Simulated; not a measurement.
# The band structure of CsSnBr₃

CsSnBr₃ (space group Pm3̄m, No. 221), with a = 5.839 Å. These bands were computed with PBE (a plane-wave cutoff of 420 eV and 4 × 4 × 4 k-points). Dots are the computed points. Zero is the top of the valence band.

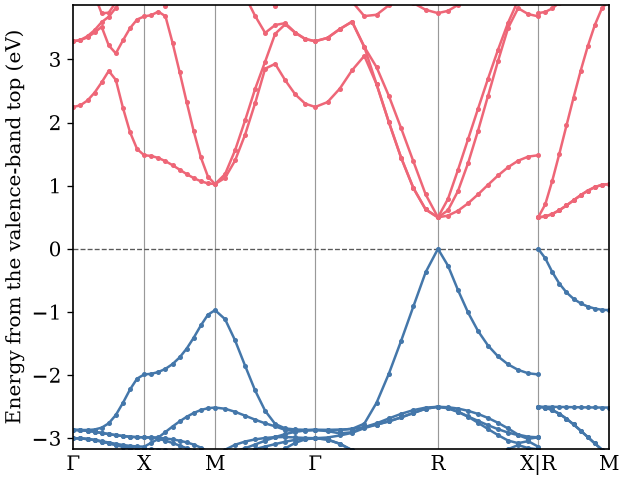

Both band edges lie at R on this path. The smallest gap on the path, 0.50 eV, is a vertical one to within 0.01 eV. Spin–orbit coupling is left out; with Sn in the crystal it would split and shift some of these bands, gaps included.

```
point  highest filled (eV)  lowest empty (eV)  difference (eV)
    Γ                −2.87               2.25             5.11
    X                −1.99               1.48             3.47
    M                −0.97               1.03             2.00
    R                 0.00               0.50             0.50
```

Run time: 22 s on 1 × NVIDIA H100 80GB HBM3 (shared by up to 3 runs) with 4 threads of AMD EPYC 7R13 (Zen 3), shared host (SCF and bands, PBE, CsSnBr3, 5 atoms, k-mesh 4×4×4, cutoff 420 eV).
